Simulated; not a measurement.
## MoS$_{2}$: single-point calculation

- system: MoS$_{2}$ (slab, 12 atoms in the cell)
- method: DFT PBE, scalar-relativistic, plane waves, PAW, no spin polarisation

The structure derives from an entry of the Crystallography Open Database. It belongs to a series of runs on one base structure; here: clean surface.

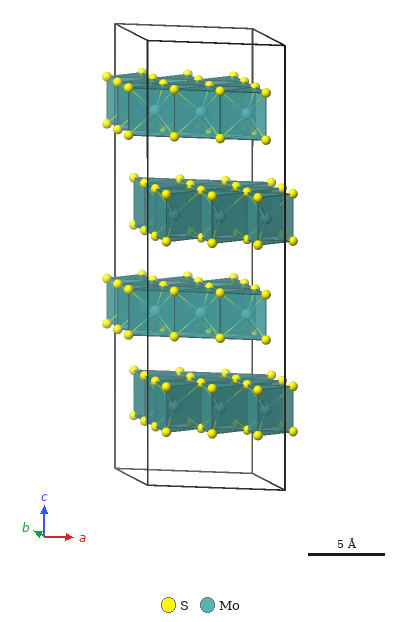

**Figure 1.** The input geometry (polyhedral view of the 3 × 3 repeat of the cell, with the vacuum cut short, seen slightly off an axis; polyhedra are completed across the faces of the cell).

**Key numbers**

- outcome: converged
- electrons treated: 104
- free energy: −27051.0407 eV
- work function, top face: 4.88 eV
- work function, bottom face: 4.87 eV
- Fermi energy: 5.536 eV
- gap on the k-point mesh: 0.90 eV
- work function (upper face): 4.88 eV
- largest force (length of the vector): 1.311 eV/Å
- hardware: 2 threads of Intel Xeon @ 2.50GHz (Skylake/Cascade Lake), 32 GiB of memory available, shared host
- wall time: 93 s (CPU time 3 min)
- peak memory: 1.2 GiB

**Input file**
```yaml
crystal:
  lattice:
    - [3.1610016, 0.0, 0.0]
    - [-1.5805008, 2.73750769, 0.0]
    - [0.0, 0.0, 38.4547751535]
  atoms:
    - { symbol: S, position: [0.3333333332, 0.6666666663, 0.2210388688] }
    - { symbol: Mo, position: [0.6666666668, 0.3333333332, 0.2602053312] }
    - { symbol: S, position: [0.3333333332, 0.6666666663, 0.2993717937] }
    - { symbol: S, position: [0.6666666668, 0.3333333332, 0.3809019847] }
    - { symbol: Mo, position: [0.3333333332, 0.6666666663, 0.4200684472] }
    - { symbol: S, position: [0.6666666668, 0.3333333332, 0.4592349096] }
    - { symbol: S, position: [0.3333333332, 0.6666666663, 0.5506651945] }
    - { symbol: Mo, position: [0.6666666668, 0.3333333332, 0.5914858179] }
    - { symbol: S, position: [0.3333333332, 0.6666666663, 0.6323064533] }
    - { symbol: S, position: [0.6666666668, 0.3333333332, 0.7265302807] }
    - { symbol: Mo, position: [0.3333333332, 0.6666666663, 0.767365229] }
    - { symbol: S, position: [0.6666666668, 0.3333333332, 0.8081982842] }
basis:
  ecutwfc: 420.0
  fft_grid_basis: typed
kpoints:
  mp_grid: { grid: [18, 18, 1] }
hamiltonian:
  xc: pbe
  pseudopotentials: { kind: paw }
scf:
  occupations: { method: gaussian, width: 0.05 }
output:
  forces: true
  eigenvalues: true
  band_densities:
    - { e_range: [-2.45, -1.65] }
    - { e_range: [-1.65, -1.05] }
    - { e_range: [-1.05, -0.7] }
    - { e_range: [-0.7, 0.0] }
    - { e_range: [0.0, 0.7] }
    - { e_range: [0.7, 1.05] }
    - { e_range: [1.05, 1.65] }
    - { e_range: [1.65, 2.25] }
  band_residual_tolerance: 1.0e-05
  write_potential: true
  elf: true
  write_density: true
  volumetric_format: npy
efield:
  axis: 3
  dipole_correction: true
  ramp_width: 0.04
checkpoint:
  read: start.run
  write: ck
  compress: false
  write_wavefunctions: false
  write_every: 100000
```

Command:
```bash
dft run input.yaml --threads 2 --pin off --max-ram 4423MiB --backend cpu --events-out ev --progress --plain --runs-dir out
```

**What the program printed**
```
Warning: checkpoint.read: spin treatment differs: saved collinear, current unpolarized; the saved charge density seeds this run and the saved magnetisation is not carried: this deck is unpolarised; the saved density holds an absolute magnetisation of 6.5e-6 μB; saved orbitals and DFT+U occupations are not carried; the saved PAW projector densities are carried summed over spin
Engine: dft, x86_64-unknown-linux-gnu
Pseudopotentials: kind: paw
Pseudopotential: S, paw, valence charge 6, recommended cutoff 420 eV (normal), S.paw
Pseudopotential: Mo, paw, valence charge 14, recommended cutoff 420 eV (normal), Mo.paw
Functional definition: PBE
  parameter kappa = 0.804
  parameter beta = 0.06672455060314922
  exchange = pbe_x(kappa = kappa, mu = beta*pi^2/3)
  correlation = pbe_c(beta = beta)
Crystal: 12 atoms, lattice volume = 332.759 Å³
Basis set: ecut = 420 eV, 6417 PW (Γ), exchange–correlation on 48×48×540 points (8 copies of the dense FFT grid, shifted against one another)
Bands: 64, of which v1, the nominal top of the filled ones, is band 52 counted from 1 (51 counted from 0)
Symmetry: 6 space group operations
Space group: P3m1 (ITA 156), of the structure as read, at distance tolerance 6.9e-5 Å
k-points: 37 of 324 (time reversal used)
Non-local potential: S, projectors of the file, l = 0: 2, l = 1: 2, l = 2: 2
Non-local potential: Mo, projectors of the file, l = 0: 3, l = 1: 2, l = 2: 2, l = 3: 1
PAW form: soft (Blöchl's): semilocal exchange-correlation on the pseudo side does not see the compensation charge
PAW one-centre angular grid: S, 110 points (default); XC on 64 Gauss nodes
PAW one-centre angular grid: Mo, 590 points (default); XC on 64 Gauss nodes
Initial density: read from a saved state, or passed on in memory by an earlier SCF of this step, an earlier step, the calling program or the single point that the run made first
Initial wavefunctions: pseudopotential atomic-orbital guess
Functional: x = pbe(κ = 0.804, μ = 0.2195149727645171), c = pbe(β = 0.06672455060314922)
iter 1 solved again at ethr=9.42e-8 eV; its pass at ethr=3.10e-3 eV (dr2=9.80e-5 eV) is discarded
SCF iter   1: F=—  HF=-27051.040587 eV  |F-HF|=—  |Δ(HF+E_count)|=         —  Δρ=1.10e-5  dr2=1.89e-7  ethr=9.42e-8  p=-0.000 e·Å  D=-2.25e-4 V/Å  ΔV_dip=0.01 eV  dr2_dipole=1.86e-13  V_vac-E_F(+/−)=4.88/4.87 eV  ⟨swp⟩=4.8  Hψ=19822  notcnv=0
efield: sawtooth ramp at fractional position 0.9800 (handed on by an earlier solve), width 0.0400; the density the first Hamiltonian is built on has a dipole p = -0.000 e·Å; the dipole correction subtracts the counter field D = -2.25e-4 V/Å, which shifts the + side's vacuum level by +0.01 eV against the − side's; the planar-averaged density in the ramp window peaks in size at 8.6e-7 e/Å³
preconditioner: auto → Resta (q_TF=auto, 2.248 Å⁻¹)  ε∞=5.8  [insulator: Δε(μ)=0.899 eV  Ē_g=7.849 eV  σ=0.050 eV  W_gap=1.00  n_scr=26 (ndim 8)  ℏωp=17.3 eV  f_vac=0.342  D(μ)=0.00/eV (n_scr^D=0)  ε∞_Penn≈5.8  vacuum switching on, ρ_ref=4.5e-3 e/Å³]
SCF iter   2: F=-27051.040679 eV  HF=-27051.040679 eV  |F-HF|=2.88e-8  |Δ(HF+E_count)|=   9.17e-5  Δρ=4.55e-6  dr2=4.28e-8  ethr=9.62e-11  p=-0.000 e·Å  D=-2.26e-4 V/Å  ΔV_dip=0.01 eV  dr2_dipole=4.23e-14  V_vac-E_F(+/−)=4.88/4.87 eV  ⟨swp⟩=16.9  Hψ=24158  notcnv=0
SCF 1 converged in 2 iterations: F = -27051.040679 eV  dr2 = 4.28e-8
  greatest PAW one-centre occupation: 0.998 electrons in one spin orbital (limit 2), on the Mo atom at site 4 (counted from 0), in its partial waves of l = 0
NSCF: frozen V_eff on 37 k-points
efield: sawtooth ramp at fractional position 0.9800 (kept from the solve that this one continues, or follows in the run), width 0.0400; the density the first Hamiltonian is built on has a dipole p = -0.000 e·Å; the dipole correction subtracts the counter field D = -2.26e-4 V/Å, which shifts the + side's vacuum level by +0.01 eV against the − side's; the planar-averaged density in the ramp window peaks in size at 8.6e-7 e/Å³
SCF converged after 2 iterations
Free energy (F): -27051.040679 eV
Harris-Foulkes:  -27051.040679 eV  (|F-HF|=2.88e-8)
Internal energy: -27051.040679 eV  (E = F + TS)
E sigma→0 (E₀):  -27051.040679 eV
Fermi energy:    5.536463 eV
Dipole field:    D = -0.000226 V/Å  (p = -0.000415 e·Å, saw-weighted, corrected)
Work function:   Φ+ = 4.8802 eV   Φ− = 4.8715 eV
Levels:          The Fermi level and band energies are counted from a zero that moves with the ramp; work functions are not
--- Per-component energies (eV) ---
  E_band       = -1227.939275
  E_kinetic    = 2631.199538
  E_local      = -91037.236820  (includes V_loc(G=0)·N_el)
  E_nonlocal   = 797.168536
  E_hartree    = 44309.049895
  E_xc         = -1516.381581
  E_vxc        = -1623.115886  (∫ρ·V_xc dr)
  E_paw        = -17606.684294  (= ΣΔE_a)
  E_vpaw       = -614.044956  (= ΣTr[D̂ρ^β])
  E_aug_tail   = 0.000152  (compensation charges beyond the density's cutoff)
  E_efield     = 0.000000  (sawtooth field / dipole correction)
  E_vefield    = 0.008836  (∫n·V_field dr)
  E_ewald      = 35371.843896
  E_smearing   = -0.000000  (= −TS)
  E_closure    = -0.000000  (closes the sum)
  Σ components = -27051.040679   (vs F -27051.040679, Δ=0.00e0)
--- Forces (eV/Å), atoms counted from 1 ---
  atom   1  S     -0.00000000    -0.00000000    -1.31060370
  atom   2  Mo     0.00000000    -0.00000000    -0.02975562
  atom   3  S      0.00000000    -0.00000000     1.21717066
  atom   4  S     -0.00000000     0.00000000    -1.21661843
  atom   5  Mo     0.00000000     0.00000000     0.02011985
  atom   6  S      0.00000000     0.00000000     1.28388843
  atom   7  S      0.00000000    -0.00000000     0.00857776
  atom   8  Mo     0.00000000    -0.00000000     0.00359745
  atom   9  S      0.00000000    -0.00000000    -0.00013812
  atom  10  S      0.00000000     0.00000000     0.00987969
  atom  11  Mo    -0.00000000     0.00000000     0.00703674
  atom  12  S      0.00000000     0.00000000     0.00684694
  max |Σ_I F_I| component: 1.65e-6 eV/Å
--- Band table (eV; the first three rows and the last of 37) ---
  k-point 0: bands = ["-56.3883", "-56.3876", "-56.3522", "-56.3513", "-30.5602", "-30.5594", "-30.5032", "-30.5020", "-30.3420", "-30.3420", "-30.3412", "-30.3412", "-30.2700", "-30.2700", "-30.2687", "-30.2687", "-9.9916", "-9.8871", "-9.6675", "-9.6269", "-8.5000", "-8.3881", "-8.3299", "-8.2889", "-1.6907", "-1.3258", "-1.2003", "-1.0270", "1.4747", "1.4747", "1.4799", "1.4799", "1.9289", "1.9289", "1.9345", "1.9345", "2.1138", "2.4230", "2.6842", "2.6842", "2.7021", "2.7021", "2.8740", "3.0430", "3.0430", "3.0502", "3.0502", "3.3767", "4.2306", "4.4985", "4.7279", "5.0884", "7.2618", "7.2618", "7.2713", "7.2713", "7.3057", "7.3057", "7.3111", "7.3111", "7.5258", "7.5258", "7.5488", "7.5488"]
  k-point 1: bands = ["-56.3870", "-56.3863", "-56.3509", "-56.3500", "-30.5576", "-30.5568", "-30.5008", "-30.4996", "-30.3550", "-30.3542", "-30.3450", "-30.3441", "-30.2823", "-30.2811", "-30.2728", "-30.2716", "-9.9433", "-9.8391", "-9.6203", "-9.5799", "-8.4815", "-8.3682", "-8.3117", "-8.2722", "-1.6385", "-1.2727", "-1.1477", "-0.9733", "1.3724", "1.3787", "1.5255", "1.5316", "1.8205", "1.8263", "1.9274", "1.9781", "1.9838", "2.2002", "2.4230", "2.5806", "2.6066", "2.6253", "2.9035", "2.9656", "2.9731", "3.1425", "3.2671", "3.5493", "4.2269", "4.4805", "4.6899", "5.0167", "7.2015", "7.2090", "7.2370", "7.2424", "7.3477", "7.3660", "7.3877", "7.3957", "7.3980", "7.4149", "7.4710", "7.4958"]
  k-point 2: bands = ["-56.3834", "-56.3827", "-56.3474", "-56.3465", "-30.5502", "-30.5494", "-30.4938", "-30.4926", "-30.3921", "-30.3913", "-30.3533", "-30.3525", "-30.3177", "-30.3164", "-30.2808", "-30.2796", "-9.8021", "-9.6986", "-9.4821", "-9.4421", "-8.4275", "-8.3100", "-8.2591", "-8.2225", "-1.4921", "-1.1239", "-1.0008", "-0.8232", "1.1028", "1.1141", "1.5304", "1.5382", "1.5672", "1.6735", "1.6821", "1.8329", "1.9937", "2.1210", "2.1271", "2.1463", "2.3998", "2.4206", "2.7597", "2.7678", "3.0976", "3.2742", "3.4580", "3.7230", "4.1936", "4.3997", "4.5543", "4.7888", "7.0399", "7.0774", "7.0957", "7.1093", "7.1422", "7.1877", "7.2463", "7.3222", "7.3509", "7.3804", "7.4007", "7.4894"]
  k-point 36: bands = ["-56.3406", "-56.3399", "-56.3061", "-56.3052", "-30.6588", "-30.6580", "-30.6035", "-30.6027", "-30.5683", "-30.5669", "-30.5237", "-30.5224", "-30.4631", "-30.4623", "-30.4126", "-30.4114", "-7.7258", "-7.7223", "-7.5953", "-7.5910", "-7.4388", "-7.4326", "-7.4002", "-7.3944", "-1.3094", "-1.2440", "-0.9683", "-0.9428", "-0.3425", "-0.3351", "-0.1454", "-0.1345", "0.1202", "0.2246", "0.3774", "0.4196", "0.6991", "0.7075", "0.9268", "0.9432", "1.5086", "1.5175", "1.5884", "1.5924", "2.2992", "2.3013", "2.3932", "2.3952", "4.3032", "4.3704", "4.4759", "4.5073", "5.9878", "5.9892", "6.2499", "6.2532", "7.3366", "7.4800", "7.6330", "7.9773", "8.0534", "8.0667", "8.1772", "8.1909"]
--- Band densities, each state counted as filled ---
  window                                       electrons  max residual (eV)  cut levels
  e_range: [-2.45, -1.65]                       8.450617             3.1e-9           0
  e_range: [-1.65, -1.05]                       3.117284             3.4e-9           0
  e_range: [-1.05, -0.7]                        0.246914             3.4e-9           0
  e_range: [-0.7, 0]                            0.080247             2.3e-9           0
  e_range: [0, 0.7]                             0.209877             2.8e-6           0
  e_range: [0.7, 1.05]                          2.432099             3.5e-6           0
  e_range: [1.05, 1.65]                         9.925926             3.1e-6           0
  e_range: [1.65, 2.25]                         7.987654             3.2e-6           0
```

**File band_densities.tsv**
```
# window	n_electrons	max_residual_ev	n_cut_levels
# fermi_ev = 5.536463
# range_zeros_ev = 5.536463
# range_zeros_ev: from where a range's energies are measured, in spin up and in spin down where the run solves two channels
e_range_-2.45_-1.65	8.450617	3.091e-9	0
e_range_-1.65_-1.05	3.117284	3.365e-9	0
e_range_-1.05_-0.7	0.246914	3.444e-9	0
e_range_-0.7_0	0.080247	2.302e-9	0
e_range_0_0.7	0.209877	2.815e-6	0
e_range_0.7_1.05	2.432099	3.462e-6	0
e_range_1.05_1.65	9.925926	3.147e-6	0
e_range_1.65_2.25	7.987654	3.194e-6	0
```

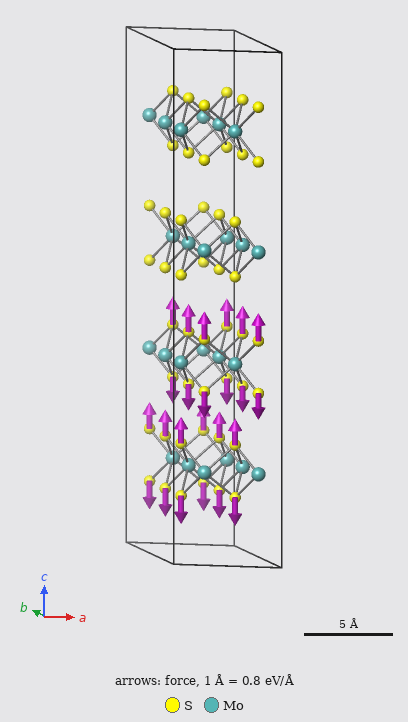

**Figure 2.** Forces on the atoms as pink arrows (ball-and-stick view of the 2 × 3 repeat of the cell, with the vacuum cut short, seen slightly off an axis); the smallest are left out. The largest act on S1 (1.31 eV/Å); S6 (1.28 eV/Å); S3, S4 (1.22 eV/Å). Atoms are counted from 1 in the order of the input and aren't labelled in the picture. The geometry is not a stationary point of this energy.

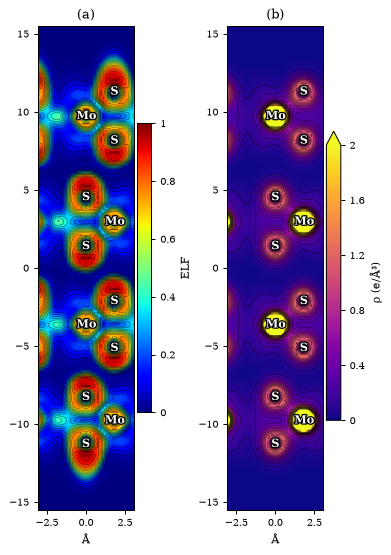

**Figure 3.** (a) electron localisation function; (b) valence pseudo-density on the (110) plane of the calculation cell, a cut from vacuum to vacuum. The plane passes through S and Mo nuclei. Mo–S (2.37 Å): ρ at the midpoint is about 0.65 e/Å³; the ELF is about 0.45 at the midpoint. Mo–S (2.41 Å): ρ is about 0.6 e/Å³ halfway; the ELF is about 0.45 at the midpoint. The density dies away to nearly zero in the vacuum. The strong features right at Mo lie inside the PAW spheres (semicore, d or f shells) and say nothing about bonding. In a PAW calculation such maps are meaningful between the atoms, not at the nuclei.

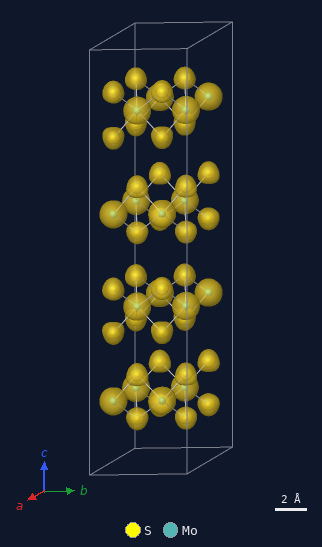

**Figure 4.** Isosurface of the valence electron density at 1 e/Å³ (yellow), seen slightly off an axis. Sticks mark near contacts. At this value the density breaks into separate islands; it holds about 45 % of the electrons treated as valence (semicore included). It is pinched off along the Mo–S (2.37 Å) and Mo–S (2.41 Å) contacts. On the grid the lowest density along these lines, outside the cores, is 0.65 e/Å³ (Mo–S, 2.37 Å) and 0.6 e/Å³ (Mo–S, 2.41 Å).
